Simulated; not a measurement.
# CH₂+ (doublet): inputs that go wrong at distance C1–H2 = 2.416 Å

3 inputs are run for CH₂+ (doublet) as typed; the log has to tell whether the result can be used and what must change.

Computed with an electronic-structure code, Gaussian basis. Level: the settings change from run to run.

19 further runs of the same task are left out: 14 that didn't finish, 5 set aside as unsound or not needed.

## (1) The system

The geometry derives from a PBE0/def2-TZVP stationary point (not a proven minimum). One bond is set to the value named and the two fragments are kept rigid.

3 atoms, charge 1, spin multiplicity 2.

Atoms are counted from 1 here; the program's logs count them from 0.

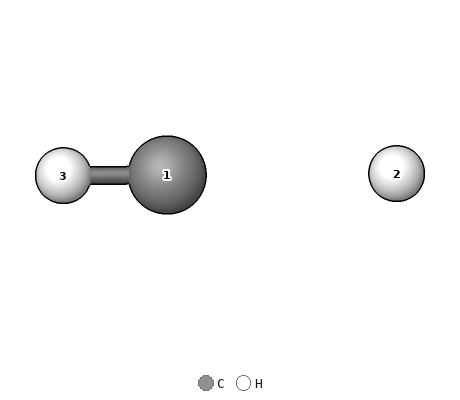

The structure; carbon grey, hydrogen white; atoms are numbered from 1 in the order of the file.

## (2) Input 1

File in.yaml:

```yaml
crystal:
  periodic: [false, false, false]
  atoms:
    - {symbol: C, position_ang: [0.000000, 0.000000, 0.440821]}
    - {symbol: H, position_ang: [0.000000, 0.000000, -1.975179]}
    - {symbol: H, position_ang: [0.000000, 0.000000, 1.534358]}
basis:
  gaussian: {orbitals: def2-SVPD}
total_charge: 1
magnetization: {spin_polarized: false, initial_magnetization: 1}
hamiltonian: {pseudopotentials: {relativity: scalar}}
correlation: {method: sc_nevpt2, electrons: outside_noble_gas, active_space: {window: {electrons: 1, orbitals: 2}}}
output: {forces: true}
```

Command:

```sh
dft run in.yaml --threads 1 --pin off --events-out ev --progress --plain --max-ram 2393MiB
```

What it wrote:

```text
Functional definition: HF
  name "HF"
  cite "Fock, Z. Phys. 61, 126 (1930) doi:10.1007/BF01340294"
  parent pbe
  exchange = exact_x
  correlation = 0
364 factors; integrals over basis functions are off by at most 3.6e-4 eV
mean field evaluation 1: about -1042.0337 eV, gradient 1.3e1 eV
mean field evaluation 2: about -1042.0345 eV, gradient 1.3e1 eV
mean field evaluation 4: about -1043.2656 eV, gradient 1.1e1 eV
mean field evaluation 8: about -1043.9892 eV, gradient 6.4e-1 eV
mean field evaluation 16: about -1042.0337 eV, gradient 1.3e1 eV
mean field evaluation 32: about -1043.1994 eV, gradient 2.2e-4 eV
mean field -1043.99038441 eV, -38.3659389851 hartree, gradient 8.4e-7 eV, S^2 0.750000; 4 other end points of the search recorded, 0 dependent functions left out
reference -1043.99038441 eV, -38.3659389851 hartree; 4, 3 occupied and 32, 33 virtual orbitals, 364 factors
state -1043.99038441 eV, -38.3659389851 hartree
state -1043.99038441 eV, -38.3659389851 hartree; corrected -1045.89211776 eV, -38.4358263967 hartree
state -1043.19943053 eV, -38.3368719660 hartree
state -1043.19943053 eV, -38.3368719660 hartree; corrected -1045.80846643 eV, -38.4327522670 hartree
state -1043.99038441 eV, -38.3659389851 hartree; corrected -1045.89211776 eV, -38.4358263967 hartree
WARN: 1 active orbitals are nearly empty or full. The corrections depend on them more than the energy does, and are more stable in an active space without them
the calculation of the forces begins
Error: an active orbital is full or empty, and SC-NEVPT2 has no forces then: leave it out of the active space
```

Run time: 0.45 s. Hardware: 1 thread of Intel Xeon at 2.60GHz, shared host.

What is wrong: The run stopped with an error. It says: «an active orbital is full or empty, and SC-NEVPT2 has no forces then: leave it out of the active space». Cure: drop the forces, or choose an active space whose orbitals are all partly filled.

## (3) Input 2

File in.yaml:

```yaml
crystal:
  periodic: [false, false, false]
  atoms:
    - {symbol: C, position_ang: [0.000000, 0.000000, 0.233282]}
    - {symbol: H, position_ang: [0.000000, 0.000000, -1.045265]}
    - {symbol: H, position_ang: [0.000000, 0.000000, 0.811982]}
basis:
  gaussian: {orbitals: STO-3G, point_charges: [{charge: 0.50, position_ang: [3.401, -0.053, -0.298]}]}
total_charge: 1
magnetization: {spin_polarized: true, initial_magnetization: 1}
correlation: {method: ccsd, electrons: valence, diis_vectors: 4}
```

Launched as before.

What it wrote, shortened:

```text
Functional definition: HF
  name "HF"
  cite "Fock, Z. Phys. 61, 126 (1930) doi:10.1007/BF01340294"
  parent pbe
[...]
84 factors; integrals over basis functions are off by at most 6.8e-5 eV
[...]
mean field -1015.69607997 eV, -37.3261424752 hartree, gradient 1.4e-6 eV, S^2 0.763988; 7 other end points of the search recorded, 0 dependent functions left out
determinant -1015.69607997 eV, -37.3261424752 hartree, with singles and doubles -1016.64342217 eV, -37.3609566592 hartree
determinant -1015.62492182 eV, -37.3235274617 hartree, with singles and doubles -1016.57340153 eV, -37.3583834480 hartree
determinant -1015.69607997 eV, -37.3261424752 hartree, with singles and doubles -1016.64374503 eV, -37.3609685240 hartree
determinant -1015.62492182 eV, -37.3235274617 hartree, with singles and doubles -1016.57373347 eV, -37.3583956465 hartree
1 core orbitals not correlated: weight in the atoms' cores, before any rotation towards them, 1.000 or more for the frozen orbitals, at most 0.000 for the correlated occupied ones
reference -1015.69607997 eV, -37.3261424752 hartree; 3, 2 occupied and 3, 4 virtual orbitals, 84 factors
second order -0.60569894 eV of doubles, -0.00000000 eV of singles
cycle   1  -0.94766651 eV  change   -1.4e-6 eV  update   9.1e-7
Total energy: -1016.64374648 eV, -37.3609685773 hartree
```

Run time: 0.18 s. Hardware: 1 thread of Intel Xeon at 2.60GHz, shared host.

Diagnosis: The run converged, which proves nothing about the input. The coordinates are scaled by the bohr-ångström factor. The shortest distance is 0.58 Å, against 1.09 Å in the geometry of step 1. Its energy belongs to another geometry. Cure: restore the coordinates in ångström.

## (4) Input 3

File in.yaml:

```yaml
crystal:
  periodic: [false, false, false]
  atoms:
    - {symbol: C, position_ang: [0.000000, 0.000000, 0.440821]}
    - {symbol: H, position_ang: [0.000000, 0.000000, -1.975179]}
    - {symbol: H, position_ang: [0.000000, 0.000000, 1.534358]}
basis:
  gaussian: {orbitals: def2-mTZVP}
total_charge: 1
magnetization: {spin_polarized: false, initial_magnetization: 1}
hamiltonian: {xc: {name: B3LYP}}
correlation: {method: ccsdtqp, electrons: outside_noble_gas}
scf: {lower_state_search: off}
output: {forces: true}
```

Launched as before.

What it wrote:

```text
Error: YAML parse error: error: line 12 column 23: unknown variant `ccsdtqp`, expected one of mp2, rpa, ccsd, ccsd_t, bccd, bccd_t, ccsdt, ccsdt_q, ccsdt_q_b, ccsdtq, fci, sc_nevpt2, fic_nevpt4_sd, fic_mrcisd_q, fic_mrcisd_q_relaxed
  --> <input>:12:23
   |
10 | magnetization: {spin_polarized: false, initial_magnetization: 1}
11 | hamiltonian: {xc: {name: B3LYP}}
12 | correlation: {method: ccsdtqp, electrons: outside_noble_gas}
   |                       ^ unknown variant `ccsdtqp`, expected one of mp2, rpa, ccsd, ccsd_t, bccd, bccd_t, ccsdt, ccsdt_q, ccsdt_q_b, ccsdtq, fci, sc_nevpt2, fic_nevpt4_sd, fic_mrcisd_q, fic_mrcisd_q_relaxed
13 | scf: {lower_state_search: off}
14 | output: {forces: true}
   |
```

It took 0.03 s on 1 thread of Intel Xeon at 2.60GHz, shared host.

What is wrong: The run was refused. The method's name isn't one that the program knows. To mend it, name one from the list in the message.

## (5) How the runs ended

| input | level | ended | cause | time |
| --- | --- | --- | --- | --- |
| 1 | NEVPT2(1,2)/def2-SVPD | stopped by an error | an active orbital is full or empty, and SC-NEVPT2 has no forces then: leave it out of the active space | 0.45 s |
| 2 | CCSD on UHF/STO-3G | converged | the coordinates are scaled by the bohr-ångström factor | 0.18 s |
| 3 | 'ccsdtqp'/def2-mTZVP | refused | the method's name isn't one that the program knows | 0.03 s |

1 stopped by an error, 1 converged, 1 refused. The input that converges on a wrong geometry or spin is the dangerous one: no error points at it, so geometry and ⟨S²⟩ have to be checked.
